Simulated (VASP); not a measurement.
# Band-edge properties of ZnS, part 6 of 7

Aim: the gap of ZnS, the masses at its band edges and their response to strain. The start is a cell from a database of measured crystal structures.

VASP 6.6.1, plane waves and PAW; the level of theory is named at each step.

So far, least gap on mesh and path (eV): step 3 (bands on a dense mesh, PBEsol) 1.98; step 5 (bands with spin-orbit coupling, PBEsol, spin-orbit coupling) 1.96; step 8 (bands on the mesh of the strain series, PBEsol) 1.98; step 10 (bands of the strained cell, strain hydrostatic -0.5 %, PBEsol) 2.04.

The database entry behind the starting cell differs from later determinations by our own check (about 0.1 % short), so it need not match the best structure at ambient conditions.

**11. Strained cell, atoms relaxed, strain hydrostatic 0.5 %**

Level of this step: PBEsol; plane waves and PAW (Zn, S) (VASP).

The input, INCAR:

```
SYSTEM = ZnS
PREC = Accurate
ENCUT = 400
EDIFF = 1E-06
NELM = 100
ISMEAR = 0
SIGMA = 0.02
LREAL = .FALSE.
ALGO = Normal
GGA = PS
NBANDS = 15
LORBIT = 11
LWAVE = .FALSE.
LCHARG = .FALSE.
KPAR = 4
IBRION = 2
NSW = 30
ISIF = 2
EDIFFG = -0.003
```

The input, POSCAR:

```
ZnS
1.0
    0.0000000000      2.7155100000      2.7155100000
    2.7155100000      0.0000000000      2.7155100000
    2.7155100000      2.7155100000      0.0000000000
Zn S
1 1
Direct
    0.7500000000      0.7500000000      0.7500000000
    0.0000000000      0.0000000000      0.0000000000
```

The input, KPOINTS:

```
Automatic mesh
0
Gamma
10 10 10
0 0 0
```

The projector-augmented-wave data sets are Zn and S (PBE family, release 64).

Command:

```sh
$ mpirun -np 4 vasp_std
```

Output:

```text
[... set-up lines as in an earlier step ...]
 entering main loop
       N       E                     dE             d eps       ncg     rms          rms(c)
DAV:   1     0.709599455799E+02    0.70960E+02   -0.73855E+03  1410   0.118E+03
DAV:   2    -0.348311641685E+01   -0.74443E+02   -0.70231E+02  1620   0.230E+02
DAV:   3    -0.793265179203E+01   -0.44495E+01   -0.44317E+01  1746   0.571E+01
DAV:   4    -0.797605758846E+01   -0.43406E-01   -0.43397E-01  1711   0.594E+00
[...]
DAV:  10    -0.757242535913E+01   -0.88155E-04   -0.15071E-04  1726   0.965E-02    0.316E-02
DAV:  11    -0.757241918550E+01    0.61736E-05   -0.19423E-05  1718   0.395E-02    0.655E-03
DAV:  12    -0.757241944232E+01   -0.25682E-06   -0.25878E-06  1648   0.198E-02
   1 F= -.75724194E+01 E0= -.75724194E+01  d E =-.757242E+01
[...]
reached required accuracy - stopping structural energy minimisation
```

The job ended after 9 s (4 MPI ranks of Intel Xeon Platinum 8259CL at 2.50GHz (Skylake/Cascade Lake), shared host; peak memory 0.59 GiB).

Parts of OUTCAR (step 11):

```text
  Total       -0.7604934     -0.7604934     -0.7604934      0.0000000      0.0000000     -0.0000000
  in kB      -30.4243876    -30.4243876    -30.4243876      0.0000000      0.0000000     -0.0000000
  external PRESSURE =     -30.4243876 kB  Pullay stress =       0.0000000 kB

 POSITION                                       TOTAL-FORCE (eV/Angst)
 -----------------------------------------------------------------------------------
      4.07327      4.07327      4.07327         0.000000      0.000000      0.000000
      0.00000      0.00000      0.00000        -0.000000     -0.000000     -0.000000
 -----------------------------------------------------------------------------------
    total drift:                                0.000001      0.000001      0.000001

  FREE ENERGIE OF THE ION-ELECTRON SYSTEM (eV)
  ---------------------------------------------------
  free  energy   TOTEN  =        -7.5724194423 eV

  energy  without entropy=       -7.5724194423  energy(sigma->0) =       -7.57241944

[... 2 parts as in an earlier step ...]

[... 2 further parts left out ...]
[key lines of the parts left out:]
E-fermi :   1.9671
```

The forces vanish from the start, and no atom moves.

**12. Bands of the strained cell, strain hydrostatic 0.5 %**

INCAR: that of step 11 with these lines changed.

```diff
@@ -10,3 +10,3 @@
 GGA = PS
-NBANDS = 15
+NBANDS = 21
 LORBIT = 11
@@ -15,5 +15,2 @@
 KPAR = 4
-IBRION = 2
-NSW = 30
 ISIF = 2
-EDIFFG = -0.003
```

POSCAR is that of step 11.

KPOINTS is that of step 11.

The input, KPOINTS_OPT:

```
Line mode
16
Line-mode
Reciprocal
  0.00000000   0.00000000   0.00000000 GAMMA
  0.50000000   0.00000000   0.50000000 X

  0.50000000   0.00000000   0.50000000 X
  0.50000000   0.25000000   0.75000000 W

  0.50000000   0.25000000   0.75000000 W
  0.37500000   0.37500000   0.75000000 K

  0.37500000   0.37500000   0.75000000 K
  0.00000000   0.00000000   0.00000000 GAMMA

  0.00000000   0.00000000   0.00000000 GAMMA
  0.50000000   0.50000000   0.50000000 L

  0.50000000   0.50000000   0.50000000 L
  0.62500000   0.25000000   0.62500000 U

  0.62500000   0.25000000   0.62500000 U
  0.50000000   0.25000000   0.75000000 W

  0.50000000   0.25000000   0.75000000 W
  0.50000000   0.50000000   0.50000000 L

  0.50000000   0.50000000   0.50000000 L
  0.37500000   0.37500000   0.75000000 K

  0.62500000   0.25000000   0.62500000 U
  0.50000000   0.00000000   0.50000000 X
```

Command:

```sh
$ mpirun -np 4 vasp_std
```

Output:

```text
[... set-up lines as in an earlier step ...]
 entering main loop
       N       E                     dE             d eps       ncg     rms          rms(c)
DAV:   1     0.894605888021E+02    0.89461E+02   -0.68295E+03  1982   0.852E+02
DAV:   2    -0.706855801908E+00   -0.90167E+02   -0.82002E+02  2063   0.211E+02
DAV:   3    -0.789066597492E+01   -0.71838E+01   -0.70920E+01  2412   0.559E+01
DAV:   4    -0.797611994947E+01   -0.85454E-01   -0.85388E-01  2240   0.616E+00
[...]
DAV:  10    -0.757242050971E+01   -0.79814E-04   -0.14499E-04  2257   0.698E-02    0.522E-02
DAV:  11    -0.757241913046E+01    0.13793E-05   -0.16111E-05  2559   0.414E-02    0.812E-03
DAV:  12    -0.757241926759E+01   -0.13714E-06   -0.24035E-06  2289   0.934E-03
   1 F= -.75724193E+01 E0= -.75724193E+01  d E =-.151303E-37
 Start KPOINTS_OPT (optional k-point list driver)
k-point batch [1-47\160]
       N       E                     dE             ncg
DAV:   1     0.151491858126E+04   -0.22271E+05     1982
DAV:   2    -0.275239979013E+04   -0.42673E+04     2045
DAV:   3    -0.308667510034E+04   -0.33428E+03     2423
DAV:   4    -0.309039317455E+04   -0.37181E+01     2320
DAV:   5    -0.309041097535E+04   -0.17801E-01     2394
DAV:   6    -0.309041111797E+04   -0.14262E-03     2381
DAV:   7    -0.309041111924E+04   -0.12718E-05     2104
DAV:   8    -0.309041111937E+04   -0.12308E-06     1706
[...]
k-point batch [142-160\160]
       N       E                     dE             ncg
DAV:   1     0.159442865901E+05   -0.10946E+05      808
DAV:   2     0.142237444198E+05   -0.17205E+04      814
DAV:   3     0.140852977881E+05   -0.13845E+03     1030
DAV:   4     0.140837359499E+05   -0.15618E+01      923
DAV:   5     0.140837288043E+05   -0.71456E-02      908
DAV:   6     0.140837287454E+05   -0.58937E-04      965
DAV:   7     0.140837287448E+05   -0.54302E-06      822
```

Elapsed: 25 s, on 4 MPI ranks; peak memory 0.7 GiB.

From OUTCAR (step 12):

```text
  Total       -0.7695401     -0.7695401     -0.7695401      0.0000000      0.0000000      0.0000000
  in kB      -30.7863106    -30.7863106    -30.7863106      0.0000000      0.0000000      0.0000000
  external PRESSURE =     -30.7863106 kB  Pullay stress =       0.0000000 kB

 POSITION                                       TOTAL-FORCE (eV/Angst)
 -----------------------------------------------------------------------------------
      4.07327      4.07327      4.07327        -0.000000      0.000000      0.000000
      0.00000      0.00000      0.00000         0.000000     -0.000000     -0.000000
 -----------------------------------------------------------------------------------
    total drift:                                0.000001      0.000001      0.000001

  FREE ENERGIE OF THE ION-ELECTRON SYSTEM (eV)
  ---------------------------------------------------
  free  energy   TOTEN  =        -7.5724192676 eV

  energy  without entropy=       -7.5724192676  energy(sigma->0) =       -7.57241927

[... 2 parts as in an earlier step ...]

[... 1 further part left out ...]
[key lines of the parts left out:]
E-fermi :   2.0509
```

The run ends at a pressure of -3.08 GPa.

**13. Strained cell, atoms relaxed, strain along x -0.5 %**

INCAR: that of step 12 with these lines changed.

```diff
@@ -10,3 +10,3 @@
 GGA = PS
-NBANDS = 21
+NBANDS = 15
 LORBIT = 11
@@ -15,2 +15,5 @@
 KPAR = 4
+IBRION = 2
+NSW = 30
 ISIF = 2
+EDIFFG = -0.003
```

The input, POSCAR:

```
ZnS
1.0
    0.0000000000      2.7020000000      2.7020000000
    2.6884900000      0.0000000000      2.7020000000
    2.6884900000      2.7020000000      0.0000000000
Zn S
1 1
Direct
    0.7500000000      0.7500000000      0.7500000000
    0.0000000000      0.0000000000      0.0000000000
```

KPOINTS is that of step 12.

Command:

```sh
$ mpirun -np 4 vasp_std
```

Output:

```text
[... set-up lines as in an earlier step ...]
 entering main loop
       N       E                     dE             d eps       ncg     rms          rms(c)
DAV:   1     0.728038612842E+02    0.72804E+02   -0.74552E+03  3060   0.119E+03
DAV:   2    -0.348457351584E+01   -0.76288E+02   -0.71518E+02  3487   0.234E+02
DAV:   3    -0.794607801884E+01   -0.44615E+01   -0.44436E+01  3886   0.569E+01
DAV:   4    -0.798831927323E+01   -0.42241E-01   -0.42233E-01  3718   0.588E+00
[...]
DAV:  10    -0.758273772709E+01   -0.85968E-04   -0.15471E-04  3649   0.973E-02    0.279E-02
DAV:  11    -0.758273024572E+01    0.74814E-05   -0.24127E-05  3774   0.421E-02    0.641E-03
DAV:  12    -0.758273049006E+01   -0.24434E-06   -0.27534E-06  3627   0.190E-02
   1 F= -.75827305E+01 E0= -.75827305E+01  d E =-.758273E+01
[...]
reached required accuracy - stopping structural energy minimisation
```

Run time: 15 s. Hardware: 4 MPI ranks; peak memory 0.67 GiB.

Parts of OUTCAR (step 13):

```text
  Total       -0.3746274     -0.4263339     -0.4263339      0.0000000      0.0000000     -0.0000000
  in kB      -15.2897740    -17.4000846    -17.4000846      0.0000000      0.0000000     -0.0000000
  external PRESSURE =     -16.6966478 kB  Pullay stress =       0.0000000 kB

 POSITION                                       TOTAL-FORCE (eV/Angst)
 -----------------------------------------------------------------------------------
      4.03273      4.05300      4.05300         0.000000     -0.000000     -0.000000
      0.00000      0.00000      0.00000        -0.000000      0.000000      0.000000
 -----------------------------------------------------------------------------------
    total drift:                                0.000001      0.000002      0.000002

  FREE ENERGIE OF THE ION-ELECTRON SYSTEM (eV)
  ---------------------------------------------------
  free  energy   TOTEN  =        -7.5827304901 eV

  energy  without entropy=       -7.5827304901  energy(sigma->0) =       -7.58273049

[... 1 part as in an earlier step ...]

[... 3 further parts left out ...]
[key lines of the parts left out:]
E-fermi :   2.2346
```

The run keeps the 8 symmetry operations of its start, so it cannot find a distortion of lower symmetry.

The forces vanish from the start, and no atom moves.

**14. Bands of the strained cell, strain along x -0.5 %**

INCAR: that of step 13 with these lines changed.

```diff
@@ -10,3 +10,3 @@
 GGA = PS
-NBANDS = 15
+NBANDS = 21
 LORBIT = 11
@@ -15,5 +15,2 @@
 KPAR = 4
-IBRION = 2
-NSW = 30
 ISIF = 2
-EDIFFG = -0.003
```

POSCAR is that of step 13.

KPOINTS is that of step 13.

The input, KPOINTS_OPT:

```
Line mode
16
Line-mode
Reciprocal
  0.00000000   0.00000000   0.00000000 GAMMA
  0.50000000   0.00000000   0.50000000 X

  0.50000000   0.00000000   0.50000000 X
  0.75251888   0.25251888   0.50000000 Y

  0.75251888   0.25251888   0.50000000 Y
  0.75251888   0.37625944   0.37625944 S

  0.75251888   0.37625944   0.37625944 S
  0.00000000   0.00000000   0.00000000 GAMMA

  0.00000000   0.00000000   0.00000000 GAMMA
  0.00000000  -0.50000000  -0.50000000 Z

  0.00000000  -0.50000000  -0.50000000 Z
  0.24748112  -0.37625944  -0.37625944 S1

  0.24748112  -0.37625944  -0.37625944 S1
  0.50000000   0.00000000   0.00000000 N

  0.50000000   0.00000000   0.00000000 N
  0.50000000  -0.25000000   0.25000000 P

  0.50000000  -0.25000000   0.25000000 P
  0.24748112  -0.50000000  -0.25251888 Y1

  0.24748112  -0.50000000  -0.25251888 Y1
  0.00000000  -0.50000000  -0.50000000 Z

  0.50000000   0.00000000   0.50000000 X
  0.50000000  -0.25000000   0.25000000 P
```

Command:

```sh
$ mpirun -np 4 vasp_std
```

Output:

```text
[... set-up lines as in an earlier step ...]
 entering main loop
       N       E                     dE             d eps       ncg     rms          rms(c)
DAV:   1     0.901868044018E+02    0.90187E+02   -0.66749E+03  4305   0.841E+02
DAV:   2    -0.717937416055E+00   -0.90905E+02   -0.82341E+02  4446   0.212E+02
DAV:   3    -0.790602894970E+01   -0.71881E+01   -0.71052E+01  5220   0.562E+01
DAV:   4    -0.798840008065E+01   -0.82371E-01   -0.82312E-01  4884   0.596E+00
[...]
DAV:  10    -0.758273055879E+01   -0.76079E-04   -0.15389E-04  5010   0.751E-02    0.580E-02
DAV:  11    -0.758273024174E+01    0.31705E-06   -0.17051E-05  5305   0.444E-02    0.986E-03
DAV:  12    -0.758273030728E+01   -0.65542E-07   -0.24356E-06  4994   0.924E-03
   1 F= -.75827303E+01 E0= -.75827303E+01  d E =-.370332E-33
 Start KPOINTS_OPT (optional k-point list driver)
k-point batch [1-102\176]
       N       E                     dE             ncg
DAV:   1     0.363226774287E+04   -0.44010E+05     4313
DAV:   2    -0.565397189253E+04   -0.92862E+04     4491
DAV:   3    -0.638493813246E+04   -0.73097E+03     5178
DAV:   4    -0.639287477559E+04   -0.79366E+01     4967
DAV:   5    -0.639291269373E+04   -0.37918E-01     5092
DAV:   6    -0.639291299806E+04   -0.30433E-03     5235
DAV:   7    -0.639291300071E+04   -0.26489E-05     4343
DAV:   8    -0.639291300097E+04   -0.26326E-06     3875
k-point batch [103-176\176]
       N       E                     dE             ncg
DAV:   1     0.195012300878E+05   -0.41680E+05     3113
DAV:   2     0.127212111602E+05   -0.67800E+04     3202
DAV:   3     0.121985227339E+05   -0.52269E+03     3706
DAV:   4     0.121927089905E+05   -0.58137E+01     3639
DAV:   5     0.121926821522E+05   -0.26838E-01     3662
DAV:   6     0.121926819486E+05   -0.20365E-03     3791
DAV:   7     0.121926819469E+05   -0.17324E-05     3120
DAV:   8     0.121926819467E+05   -0.16940E-06     2907
```

Wall time 37 s (4 MPI ranks); peak memory 0.85 GiB; 2.4 min of CPU time.

Parts of OUTCAR (step 14):

```text
  Total       -0.3823608     -0.4340577     -0.4340577      0.0000000      0.0000000      0.0000000
  in kB      -15.6053961    -17.7153172    -17.7153172      0.0000000      0.0000000      0.0000000
  external PRESSURE =     -17.0120102 kB  Pullay stress =       0.0000000 kB

 POSITION                                       TOTAL-FORCE (eV/Angst)
 -----------------------------------------------------------------------------------
      4.03273      4.05300      4.05300         0.000000     -0.000000     -0.000000
      0.00000      0.00000      0.00000        -0.000000      0.000000      0.000000
 -----------------------------------------------------------------------------------
    total drift:                                0.000002      0.000002      0.000002

  FREE ENERGIE OF THE ION-ELECTRON SYSTEM (eV)
  ---------------------------------------------------
  free  energy   TOTEN  =        -7.5827303073 eV

  energy  without entropy=       -7.5827303073  energy(sigma->0) =       -7.58273031

[... 1 part as in an earlier step ...]

[... 2 further parts left out ...]
[key lines of the parts left out:]
E-fermi :   2.2346
```

The electronic bands at the labelled points (eV, zero at the valence-band top; v1 is the highest filled band, c1 the lowest empty one):

| point | v4 | v3 | v2 | v1 | c1 | c2 | c3 | c4 |
| --- | --- | --- | --- | --- | --- | --- | --- | --- |
| Γ | -5.90 | -0.02 | -0.02 | 0.00 | 1.99 | 6.29 | 6.29 | 6.29 |
| X | -5.68 | -4.65 | -2.28 | -2.27 | 3.22 | 3.97 | 10.83 | 11.88 |
| Y | -5.49 | -4.67 | -2.84 | -2.79 | 5.54 | 5.99 | 7.73 | 8.07 |
| S | -5.54 | -4.70 | -3.20 | -1.88 | 3.94 | 5.83 | 9.30 | 9.73 |
| Γ | -5.90 | -0.02 | -0.02 | 0.00 | 1.99 | 6.29 | 6.29 | 6.29 |
| Z | -5.67 | -4.62 | -2.30 | -2.30 | 3.20 | 3.92 | 10.89 | 11.89 |
| S1 | -5.54 | -4.70 | -3.20 | -1.88 | 3.94 | 5.83 | 9.30 | 9.73 |
| N | -5.69 | -5.41 | -0.91 | -0.88 | 3.19 | 6.79 | 6.84 | 8.71 |
| P | -5.49 | -4.69 | -2.84 | -2.79 | 5.58 | 6.03 | 7.80 | 8.11 |
| Y1 | -5.49 | -4.67 | -2.84 | -2.79 | 5.54 | 5.99 | 7.73 | 8.07 |
| Z | -5.67 | -4.62 | -2.30 | -2.30 | 3.20 | 3.92 | 10.89 | 11.89 |
| jump to X | -5.68 | -4.65 | -2.28 | -2.27 | 3.22 | 3.97 | 10.83 | 11.88 |
| P | -5.49 | -4.69 | -2.84 | -2.79 | 5.58 | 6.03 | 7.80 | 8.11 |

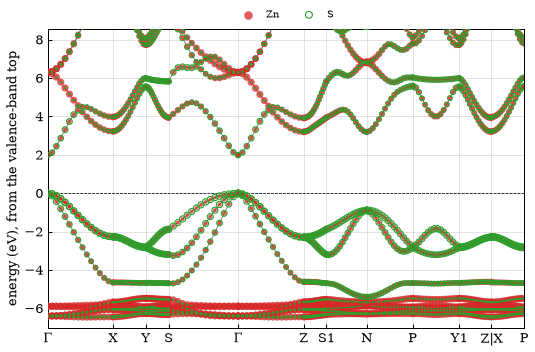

Electronic bands along the path; dots are coloured as in the legend, and their area grows with the weight.

For the least gap on mesh and path, step 8 gave 1.98 eV; this run, with strain along x -0.5 %, gives 1.99 eV.

**15. Strained cell, atoms relaxed, strain along x 0.5 %**

INCAR: that of step 14 with these lines changed.

```diff
@@ -10,3 +10,3 @@
 GGA = PS
-NBANDS = 21
+NBANDS = 15
 LORBIT = 11
@@ -15,2 +15,5 @@
 KPAR = 4
+IBRION = 2
+NSW = 30
 ISIF = 2
+EDIFFG = -0.003
```

The input, POSCAR:

```
ZnS
1.0
    0.0000000000      2.7020000000      2.7020000000
    2.7155100000      0.0000000000      2.7020000000
    2.7155100000      2.7020000000      0.0000000000
Zn S
1 1
Direct
    0.7500000000      0.7500000000      0.7500000000
    0.0000000000      0.0000000000      0.0000000000
```

KPOINTS is that of step 14.

Command:

```sh
$ mpirun -np 4 vasp_std
```

Output:

```text
[... set-up lines as in an earlier step ...]
 entering main loop
       N       E                     dE             d eps       ncg     rms          rms(c)
DAV:   1     0.717444385087E+02    0.71744E+02   -0.73609E+03  3068   0.118E+03
DAV:   2    -0.343848616727E+01   -0.75183E+02   -0.70925E+02  3459   0.233E+02
DAV:   3    -0.794087519407E+01   -0.45024E+01   -0.44827E+01  3935   0.571E+01
DAV:   4    -0.798290912434E+01   -0.42034E-01   -0.42025E-01  3634   0.588E+00
[...]
DAV:  10    -0.757839616679E+01   -0.87147E-04   -0.15249E-04  3593   0.969E-02    0.302E-02
DAV:  11    -0.757838927864E+01    0.68881E-05   -0.21833E-05  3872   0.411E-02    0.664E-03
DAV:  12    -0.757838952438E+01   -0.24574E-06   -0.26386E-06  3543   0.195E-02
   1 F= -.75783895E+01 E0= -.75783895E+01  d E =-.757839E+01
[...]
reached required accuracy - stopping structural energy minimisation
```

It took 17 s on 4 MPI ranks; peak memory 0.67 GiB; 65 s of CPU time.

From OUTCAR (step 15):

```text
  Total       -0.6230550     -0.5696916     -0.5696916      0.0000000      0.0000000      0.0000000
  in kB      -25.1758914    -23.0196282    -23.0196282      0.0000000      0.0000000      0.0000000
  external PRESSURE =     -23.7383826 kB  Pullay stress =       0.0000000 kB

 POSITION                                       TOTAL-FORCE (eV/Angst)
 -----------------------------------------------------------------------------------
      4.07327      4.05300      4.05300        -0.000000     -0.000000     -0.000000
      0.00000      0.00000      0.00000         0.000000      0.000000      0.000000
 -----------------------------------------------------------------------------------
    total drift:                                0.000002      0.000001      0.000001

  FREE ENERGIE OF THE ION-ELECTRON SYSTEM (eV)
  ---------------------------------------------------
  free  energy   TOTEN  =        -7.5783895244 eV

  energy  without entropy=       -7.5783895244  energy(sigma->0) =       -7.57838952

[... 2 parts as in an earlier step ...]

[... 2 further parts left out ...]
[key lines of the parts left out:]
E-fermi :   2.0673
```

The forces vanish from the start, and no atom moves.

(Part 6 of 7 ends here.)

[Lines on the potential files, build, host, timing and source positions are cut from VASP's logs without a mark.]

[Logs are printed without paths, hosts, clocks, repeated set-up lines and the standing remarks that a program may print on its own settings, such as how far it seeks lower states.]

[Hosts, paths, dates, database ids (printed as entryN), source tags and the programs' standing remarks are cut or masked in the printed files.]

[In band tables of VASP the shares of atoms and orbitals are scaled to a sum of 1 inside the atoms' spheres.]
